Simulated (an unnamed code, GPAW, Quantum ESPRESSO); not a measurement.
# Simulated XPS, UPS and emission spectra of BaS, part 6 of 7

Wanted: projected DOS of BaS, weighted into photoemission and X-ray emission spectra, at several levels of theory.

From the literature, measured:
- Band energy, S L2,3 X-ray emission energy of the feature assigned to Ba 5p-derived bands, absolute emission energy (not referenced to the valence band maximum): 147.1 eV (soft X-ray emission spectroscopy; commercial 99.7% powder pressed on carbon tape, handled without air exposure; Additional feature in core-level emission, assigned to Ba 5p by aligning calculated and experimental energy scales; absolute energy includes S 2p core level, spin-orbit component not stated). “Satellite-Dominated Sulfur L2,3 X-ray Emission of Alkaline Earth Metal Sulfides”, 2023, pmc:9909793.

unnamed code, Quantum ESPRESSO 7.5 and GPAW 26.7.0; DFT, PBEsol, plane-wave PAW, default files, scalar-relativistic (the session's first sound run).

So far, gap on the path (eV): step 2 (the base run, PBEsol) 2.08; step 3 (with spin–orbit coupling, PBEsol spin-orbit) 2.04; step 4 (with LDA) 2.01.

### Step 8. Quantum ESPRESSO: bands

Level of this step: DFT, PBEsol, plane waves, ultrasoft GBRV pseudopotentials, scalar-relativistic (Quantum ESPRESSO).

The bands are solved at chosen points on the fixed potential.

bands.in reads:

```
&control
  calculation = 'bands'
  prefix = 'pes'
  outdir = './tmp'
  pseudo_dir = './pp'
  verbosity = 'high'
/
&system
  ibrav = 0
  nat = 2
  ntyp = 2
  ecutwfc = 40.0
  ecutrho = 200.0
  occupations = 'smearing'
  nbnd = 16
  smearing = 'fd'
  degauss = 0.00147
/
&electrons
  conv_thr = 2e-09
  mixing_beta = 0.5
  electron_maxstep = 120
  diago_full_acc = .true.
/
ATOMIC_SPECIES
Ba 137.3270 ba_pbesol_v1.uspp.F.UPF
S 32.0600 s_pbesol_v1.4.uspp.F.UPF
CELL_PARAMETERS angstrom
 0.000000000 3.193750000 3.193750000
 3.193750000 0.000000000 3.193750000
 3.193750000 3.193750000 0.000000000
ATOMIC_POSITIONS crystal
Ba 0.000000000 0.000000000 0.000000000
S 0.500000000 0.500000000 0.500000000
K_POINTS crystal
92
 0.00000000 0.00000000 0.00000000 1
 0.03333333 0.00000000 0.03333333 1
 0.06666667 0.00000000 0.06666667 1
 0.10000000 0.00000000 0.10000000 1
 0.13333333 0.00000000 0.13333333 1
 0.16666667 0.00000000 0.16666667 1
 ! [... 84 more points ...]
 0.50000000 0.01666667 0.51666667 1
 0.50000000 0.00000000 0.50000000 1
```

Launch:

```
$ OMP_NUM_THREADS=1 mpirun -n 4 pw.x -nk 4 -in bands.in > bands.out
```

Output:

```text
[banner, memory and clock lines left out]
Program PWSCF v.7.5 starts

          URL

     Atomic positions and unit cell read from directory:
     ./tmp/pes.save/

     Message from routine setup:
     using ibrav=0 with symmetry is DISCOURAGED, use correct ibrav instead

     G-vector sticks info

     bravais-lattice index     =            0
     lattice parameter (alat)  =       8.5352  a.u.
     unit-cell volume          =     439.6725 (a.u.)^3
     number of atoms/cell      =            2
     number of atomic types    =            2
     number of electrons       =        16.00
     number of Kohn-Sham states=           16
     kinetic-energy cutoff     =      40.0000  Ry
     charge density cutoff     =     200.0000  Ry
     Exchange-correlation= SLA  PW   PSX  PSC
                           (   1   4  10   8   0   0   0)

     celldm(1)=   8.535221  celldm(2)=   0.000000  celldm(3)=   0.000000
     celldm(4)=   0.000000  celldm(5)=   0.000000  celldm(6)=   0.000000

     crystal axes: (cart. coord. in units of alat)
               a(1) = (   0.000000   0.707107   0.707107 )
               a(2) = (   0.707107   0.000000   0.707107 )
               a(3) = (   0.707107   0.707107   0.000000 )

     reciprocal axes: (cart. coord. in units 2 pi/alat)
               b(1) = ( -0.707107  0.707107  0.707107 )
               b(2) = (  0.707107 -0.707107  0.707107 )
               b(3) = (  0.707107  0.707107 -0.707107 )

     PseudoPot. # 1 for Ba read from file:
     ./pp/ba_pbesol_v1.uspp.F.UPF
     Pseudo is Ultrasoft + core correction, Zval = 10.0
     Generated by new atomic code, or converted to UPF format
     Using radial grid of  907 points,  7 beta functions with:
                l(1) =   0
                l(2) =   0
                l(3) =   1
                l(4) =   1
                l(5) =   2
                l(6) =   2
                l(7) =   3
     Q(r) pseudized with  6 coefficients,  rinner =    1.700   1.700   1.700
                                                       1.700   1.700   1.700
                                                       1.700

     PseudoPot. # 2 for S  read from file:
     ./pp/s_pbesol_v1.4.uspp.F.UPF
     Pseudo is Ultrasoft + core correction, Zval =  6.0
     Generated by new atomic code, or converted to UPF format
     Using radial grid of  907 points,  6 beta functions with:
                l(1) =   0
                l(2) =   0
                l(3) =   1
                l(4) =   1
                l(5) =   2
                l(6) =   2
     Q(r) pseudized with  8 coefficients,  rinner =    1.300   1.300   1.300
                                                       1.300   1.300

     atomic species   valence    mass     pseudopotential
     Ba               10.00   137.32700     Ba( 1.00)
     S                 6.00    32.06000     S ( 1.00)

     48 Sym. Ops., with inversion, found

                                    s                        frac. trans.

      isym =  1     identity

 cryst.   s( 1) = (     1          0          0      )
                  (     0          1          0      )
                  (     0          0          1      )

 cart.    s( 1) = (  1.0000000 -0.0000000  0.0000000 )
                  ( -0.0000000  1.0000000  0.0000000 )
                  ( -0.0000000  0.0000000  1.0000000 )

      isym =  2     180 deg rotation - cart. axis [0,0,1]

 cryst.   s( 2) = (     0          1         -1      )
                  (     1          0         -1      )
                  (     0          0         -1      )

 cart.    s( 2) = ( -1.0000000  0.0000000  0.0000000 )
                  (  0.0000000 -1.0000000  0.0000000 )
                  (  0.0000000 -0.0000000  1.0000000 )

      isym =  3     180 deg rotation - cart. axis [0,1,0]

 cryst.   s( 3) = (     0         -1          1      )
                  (     0         -1          0      )
                  (     1         -1          0      )

 cart.    s( 3) = ( -1.0000000 -0.0000000 -0.0000000 )
                  (  0.0000000  1.0000000 -0.0000000 )
                  (  0.0000000  0.0000000 -1.0000000 )

      isym =  4     180 deg rotation - cart. axis [1,0,0]

 cryst.   s( 4) = (    -1          0          0      )
                  (    -1          0          1      )
                  (    -1          1          0      )

 cart.    s( 4) = (  1.0000000  0.0000000 -0.0000000 )
                  ( -0.0000000 -1.0000000 -0.0000000 )
                  ( -0.0000000 -0.0000000 -1.0000000 )

      isym =  5     180 deg rotation - cart. axis [1,1,0]

 cryst.   s( 5) = (    -1          0          1      )
[...]
cart.    s( 5) = ( -0.0000000  1.0000000 -0.0000000 )
[...]
isym =  6     180 deg rotation - cart. axis [1,-1,0]

 cryst.   s( 6) = (     0         -1          0      )
[...]
cart.    s( 6) = (  0.0000000 -1.0000000 -0.0000000 )
[...]
isym =  7      90 deg rotation - cart. axis [0,0,-1]

 cryst.   s( 7) = (     0          1          0      )
[...]
cart.    s( 7) = (  0.0000000  1.0000000  0.0000000 )
[...]
isym =  8      90 deg rotation - cart. axis [0,0,1]

 cryst.   s( 8) = (     1          0         -1      )
[...]
cart.    s( 8) = ( -0.0000000 -1.0000000  0.0000000 )
[...]
isym =  9     180 deg rotation - cart. axis [1,0,1]

 cryst.   s( 9) = (    -1          1          0      )
[...]
cart.    s( 9) = (  0.0000000  0.0000000  1.0000000 )
[...]
isym = 10     180 deg rotation - cart. axis [-1,0,1]

 cryst.   s(10) = (     0          0         -1      )
[...]
cart.    s(10) = ( -0.0000000  0.0000000 -1.0000000 )
[...]
isym = 11      90 deg rotation - cart. axis [0,1,0]

 cryst.   s(11) = (     0          0          1      )
[...]
cart.    s(11) = ( -0.0000000 -0.0000000  1.0000000 )
[...]
isym = 12      90 deg rotation - cart. axis [0,-1,0]

 cryst.   s(12) = (     1         -1          0      )
[...]
cart.    s(12) = (  0.0000000 -0.0000000 -1.0000000 )
[...]
isym = 13     180 deg rotation - cart. axis [0,1,1]

 cryst.   s(13) = (     1          0          0      )
[...]
cart.    s(13) = ( -1.0000000  0.0000000 -0.0000000 )
[...]
isym = 14     180 deg rotation - cart. axis [0,1,-1]

 cryst.   s(14) = (    -1          0          0      )
[...]
cart.    s(14) = ( -1.0000000 -0.0000000  0.0000000 )
[...]

     Check: negative core charge=   -0.000001

     The potential is recalculated from file :
     ./tmp/pes.save/charge-density

     negative rho (up, down):  8.962E-02 0.000E+00
     Starting wfcs are   17 randomized atomic wfcs

     Band Structure Calculation
     Davidson diagonalization with overlap

     Computing kpt #:     1  of    23 on this pool

     Computing kpt #:     2  of    23 on this pool

     Computing kpt #:     3  of    23 on this pool
     c_bands:  1 eigenvalues not converged

     Computing kpt #:     4  of    23 on this pool
     c_bands:  1 eigenvalues not converged

     Computing kpt #:     5  of    23 on this pool
     c_bands:  1 eigenvalues not converged

     Computing kpt #:     6  of    23 on this pool

     Computing kpt #:     7  of    23 on this pool

     Computing kpt #:     8  of    23 on this pool
     c_bands:  1 eigenvalues not converged

     Computing kpt #:     9  of    23 on this pool

     Computing kpt #:    10  of    23 on this pool

     Computing kpt #:    11  of    23 on this pool

     Computing kpt #:    12  of    23 on this pool

     Computing kpt #:    13  of    23 on this pool

     Computing kpt #:    14  of    23 on this pool

     Computing kpt #:    15  of    23 on this pool

     Computing kpt #:    16  of    23 on this pool

     Computing kpt #:    17  of    23 on this pool

     Computing kpt #:    18  of    23 on this pool

     Computing kpt #:    19  of    23 on this pool

     Computing kpt #:    20  of    23 on this pool

     Computing kpt #:    21  of    23 on this pool

     Computing kpt #:    22  of    23 on this pool

     Computing kpt #:    23  of    23 on this pool

     ethr =  1.25E-11,  avg # of iterations = 83.1

     End of band structure calculation

          k = 0.0000 0.0000 0.0000 (  1893 PWs)   bands (ev):

   -20.1733  -5.2157  -5.2157  -5.2157  -4.5389   5.7634   5.7634   5.7634
     9.2380   9.6280   9.6280   9.6280  10.5773  10.5773  13.0897  15.9381

          k = 0.0000 0.0471-0.0000 (  1877 PWs)   bands (ev):

   -20.1726  -5.2580  -5.2178  -5.2178  -4.4921   5.6896   5.7570   5.7570
     9.2956   9.5923   9.6671   9.6671  10.5869  10.6549  13.1392  15.9307

          k = 0.0000 0.0943-0.0000 (  1881 PWs)   bands (ev):

   -20.1706  -5.3574  -5.2243  -5.2243  -4.3808   5.4967   5.7390   5.7390
     9.4350   9.4921   9.7822   9.7822  10.6153  10.8928  13.2796  15.9082

          k =-0.0000 0.1414 0.0000 (  1884 PWs)   bands (ev):

   -20.1675  -5.4745  -5.2348  -5.2348  -4.2478   5.2442   5.7132   5.7132
     9.3441   9.5988   9.9680   9.9680  10.6622  11.2876  13.4916  15.8709

          k =-0.0000 0.1886 0.0000 (  1884 PWs)   bands (ev):

   -20.1633  -5.5879  -5.2488  -5.2488  -4.1199   4.9869   5.6840   5.6840
     9.1669   9.7614  10.2168  10.2168  10.7265  11.8080  13.7518  15.8185

          k = 0.0000 0.2357-0.0000 (  1876 PWs)   bands (ev):

   -20.1582  -5.6872  -5.2657  -5.2657  -4.0138   4.7636   5.6561   5.6561
     8.9766   9.9244  10.5196  10.5196  10.8072  12.4073  14.0378  15.7417

          k =-0.0000 0.2828 0.0000 (  1880 PWs)   bands (ev):

   -20.1525  -5.7674  -5.2847  -5.2847  -3.9409   4.5991   5.6328   5.6328
     8.7850  10.0949  10.8664  10.8664  10.9024  13.0388  14.3300  15.6293

          k =-0.0000 0.3300 0.0000 (  1884 PWs)   bands (ev):

   -20.1464  -5.8255  -5.3050  -5.3050  -3.9084   4.5071   5.6164   5.6164
     8.6005  10.2781  11.0097  11.2465  11.2465  13.6508  14.6121  15.4953

          k = 0.0000 0.3771-0.0000 (  1880 PWs)   bands (ev):

[...]
k = 0.0000 0.4243-0.0000 (  1884 PWs)   bands (ev):

[...]
k = 0.0000 0.4714-0.0000 (  1876 PWs)   bands (ev):

[...]
k =-0.0000 0.5185 0.0000 (  1872 PWs)   bands (ev):

[...]
k =-0.0000 0.5657 0.0000 (  1868 PWs)   bands (ev):

[...]
k =-0.0000 0.6128 0.0000 (  1888 PWs)   bands (ev):

[...]
k = 0.0000 0.6600-0.0000 (  1868 PWs)   bands (ev):

[...]
k = 0.0000 0.7071 0.0000 (  1868 PWs)   bands (ev):

[...]
k = 0.0118 0.7071 0.0118 (  1868 PWs)   bands (ev):

[...]
k = 0.0236 0.7071 0.0236 (  1868 PWs)   bands (ev):

[...]
k = 0.0354 0.7071 0.0354 (  1876 PWs)   bands (ev):

[...]
k = 0.0471 0.7071 0.0471 (  1866 PWs)   bands (ev):

[...]
k = 0.0589 0.7071 0.0589 (  1874 PWs)   bands (ev):

[...]
k = 0.0707 0.7071 0.0707 (  1874 PWs)   bands (ev):

[...]
k = 0.0825 0.7071 0.0825 (  1862 PWs)   bands (ev):

[...]
k = 0.0943 0.7071 0.0943 (  1866 PWs)   bands (ev):

[...]
k = 0.1061 0.7071 0.1061 (  1866 PWs)   bands (ev):

[...]
k = 0.1179 0.7071 0.1179 (  1866 PWs)   bands (ev):

[...]
k = 0.1296 0.7071 0.1296 (  1868 PWs)   bands (ev):

[...]
k = 0.1414 0.7071 0.1414 (  1864 PWs)   bands (ev):

[...]
k = 0.1532 0.7071 0.1532 (  1872 PWs)   bands (ev):

[...]
k = 0.1650 0.7071 0.1650 (  1878 PWs)   bands (ev):

[...]
k = 0.4596 0.4596-0.0000 (  1870 PWs)   bands (ev):

[...]
k = 0.4243 0.4243-0.0000 (  1868 PWs)   bands (ev):

[...]
k = 0.2121 0.2121-0.0000 (  1899 PWs)   bands (ev):

[...]
k = 0.1061 0.1061-0.0000 (  1875 PWs)   bands (ev):

[...]
k = 0.3536 0.6364 0.0707 (  1868 PWs)   bands (ev):

[...]
k = 0.3536 0.6600 0.0471 (  1878 PWs)   bands (ev):

[...]
k = 0.3536 0.6835 0.0236 (  1878 PWs)   bands (ev):

[...]
k = 0.3536 0.7071 0.0000 (  1888 PWs)   bands (ev):

[...]
k = 0.3300 0.7071 0.0000 (  1884 PWs)   bands (ev):

[...]
k = 0.3064 0.7071 0.0000 (  1880 PWs)   bands (ev):

[...]
k = 0.2828 0.7071 0.0000 (  1884 PWs)   bands (ev):

[...]
k = 0.2593 0.7071 0.0000 (  1872 PWs)   bands (ev):

   -20.1136  -5.7362  -5.6300  -5.5064  -3.9542   4.8107   5.2705   5.3782
     9.0892  10.9218  11.9836  12.6880  13.3665  14.2100  14.5662  14.8781

          k = 0.2357 0.7071-0.0000 (  1864 PWs)   bands (ev):

   -20.1137  -5.7113  -5.6439  -5.4919  -3.9968   4.8864   5.2679   5.4043
     8.8961  11.1716  11.9507  12.7174  13.3643  13.9265  14.5160  14.9096

          k = 0.2121 0.7071-0.0000 (  1872 PWs)   bands (ev):

   -20.1137  -5.6819  -5.6569  -5.4783  -4.0462   4.9737   5.2668   5.4328
     8.7144  11.4222  11.9176  12.7290  13.3618  13.6676  14.4603  14.9392

          k = 0.1886 0.7071-0.0000 (  1868 PWs)   bands (ev):

   -20.1138  -5.6690  -5.6485  -5.4656  -4.1006   5.0696   5.2668   5.4633
     8.5451  11.6720  11.8858  12.6999  13.3591  13.4615  14.3972  14.9666

[... further rows ...]
```

Numbers from this step:

- gap on the path: 2.062 eV
- least direct gap on the path: 2.179 eV

The electronic bands at the labelled points (eV, zero at the valence-band maximum; v1 is the highest filled band, c1 the lowest empty one):

| point | v4 | v3 | v2 | v1 | c1 | c2 | c3 | c4 |
| --- | --- | --- | --- | --- | --- | --- | --- | --- |
| Γ | -10.30 | 0.00 | 0.00 | 0.00 | 3.48 | 3.87 | 3.87 | 3.87 |
| X | -10.21 | -0.49 | -0.12 | -0.12 | 2.06 | 5.98 | 6.00 | 7.58 |
| U | -9.68 | -0.93 | -0.58 | -0.51 | 3.22 | 5.82 | 6.60 | 6.69 |
| jump to K | -9.68 | -0.93 | -0.58 | -0.51 | 3.22 | 5.82 | 6.60 | 6.69 |
| Γ | -10.30 | 0.00 | 0.00 | 0.00 | 3.48 | 3.87 | 3.87 | 3.87 |
| L | -9.02 | -1.93 | -1.05 | -1.05 | 5.38 | 5.54 | 6.35 | 6.35 |
| W | -9.64 | -1.10 | -0.46 | -0.46 | 4.19 | 4.19 | 6.30 | 6.83 |
| X | -10.21 | -0.49 | -0.12 | -0.12 | 2.06 | 5.98 | 6.00 | 7.58 |

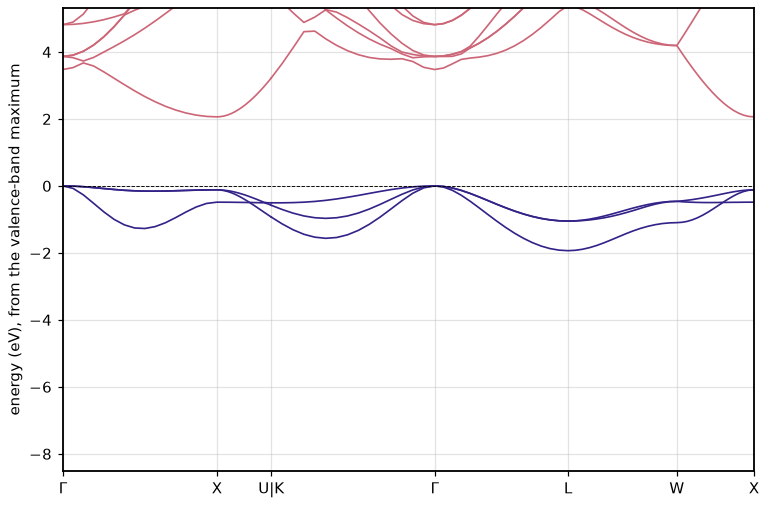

Electronic bands along the path; lines of filled and empty bands in two colours.

On this path the gap is indirect, 2.06 eV, with the valence top at Γ and the conduction bottom at X. The least direct gap is 2.18 eV.

(Continued in part 7 of 7.)

[Logs are printed without paths, hosts, clocks, repeated set-up lines and the standing remarks that a program may print on its own settings, such as how far it seeks lower states.]

[Hosts, paths, dates, database ids (printed as entryN), source tags and the programs' standing remarks are cut or masked in the printed files.]

[Maps of the electrostatic potential energy from the unnamed code leave out the sawtooth potential of an applied field or a dipole correction, so their vacuum need not be flat; work functions include it.]

[Peak lists hold at most the 14 tallest peaks of each spectrum; further lines can be left out.]
